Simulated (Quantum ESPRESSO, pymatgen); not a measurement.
# The cell of Te by seven functionals, against the measured one

Te (space group P3₁21, No. 152), a = 4.458 Å and c = 5.925 Å, as measured (Journal of Solid State Chemistry 173, 189 (2003)). The cell and the atoms were relaxed at zero pressure with seven functionals in Quantum ESPRESSO.

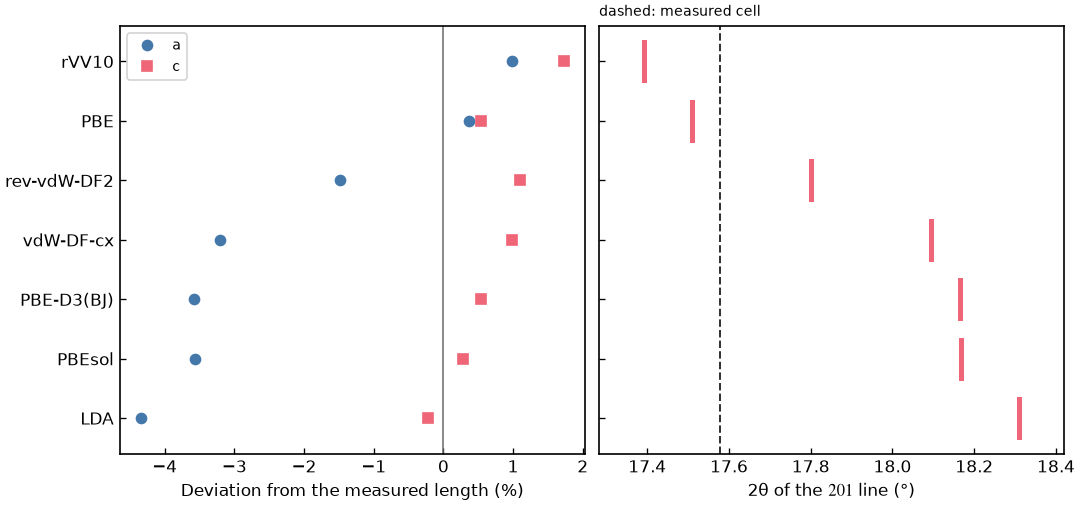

PBE comes closest to the measured volume (+1.3 %); LDA gives the smallest cell (−8.7 %) and rVV10 the largest (+3.7 %). LDA, PBEsol and PBE follow in their usual order: LDA binds most strongly, PBE least. The dispersion correction in PBE-D3(BJ) makes the cell's volume 7.7 % smaller than with PBE alone. In a powder pattern that matters: with Ag Kα radiation (0.5609 Å) the (201) line stands at 17.58° for the measured cell and between 17.39° and 18.31° for the computed ones. The computed cells leave out thermal expansion and zero-point motion, which usually make a real cell slightly larger; the temperature of the measurement isn't recorded.

```
 functional  a (Å)  c (Å)  volume (%)
   measured  4.458  5.925            
        LDA  4.265  5.912        −8.7
     PBEsol  4.299  5.941        −6.7
 PBE-D3(BJ)  4.298  5.957        −6.5
  vdW-DF-cx  4.315  5.983        −5.4
rev-vdW-DF2  4.392  5.990        −1.9
        PBE  4.474  5.957        +1.3
      rVV10  4.502  6.027        +3.7
```

Run times and hardware (Te), on shared hosts:

| program | run | level | atoms | k-mesh | cutoff | hardware | wall time |
| --- | --- | --- | --- | --- | --- | --- | --- |
| pymatgen | X-ray powder pattern | – | – | – | – | 3 threads of Intel Xeon at 2.80GHz (Skylake/Cascade Lake) | 7.6 s |
| Quantum ESPRESSO's pw.x | cell relaxation | PBE | 3 | 9×9×6 | 544.2 eV | 4 MPI ranks of Arm Neoverse V1 | 2.3 min |
| Quantum ESPRESSO's pw.x | cell relaxation | PBEsol | 3 | 9×9×6 | 544.2 eV | 4 MPI ranks of Arm Neoverse V1 | 2.4 min |
| Quantum ESPRESSO's pw.x | cell relaxation | LDA | 3 | 9×9×6 | 544.2 eV | 4 MPI ranks of Arm Neoverse V1 | 2 min |
| Quantum ESPRESSO's pw.x | cell relaxation | PBE-D3(BJ) | 3 | 9×9×6 | 544.2 eV | 4 MPI ranks of Arm Neoverse V1 | 2.3 min |
| Quantum ESPRESSO's pw.x | cell relaxation | vdW-DF-cx | 3 | 9×9×6 | 544.2 eV | 4 MPI ranks of Arm Neoverse V1 | 3.1 min |
| Quantum ESPRESSO's pw.x | cell relaxation | rVV10 | 3 | 9×9×6 | 544.2 eV | 4 MPI ranks of Arm Neoverse V1 | 2.9 min |
| Quantum ESPRESSO's pw.x | cell relaxation | rev-vdW-DF2 | 3 | 9×9×6 | 544.2 eV | 4 MPI ranks of Arm Neoverse V1 | 3.2 min |

[This study's Quantum ESPRESSO runs used version 7.5.]
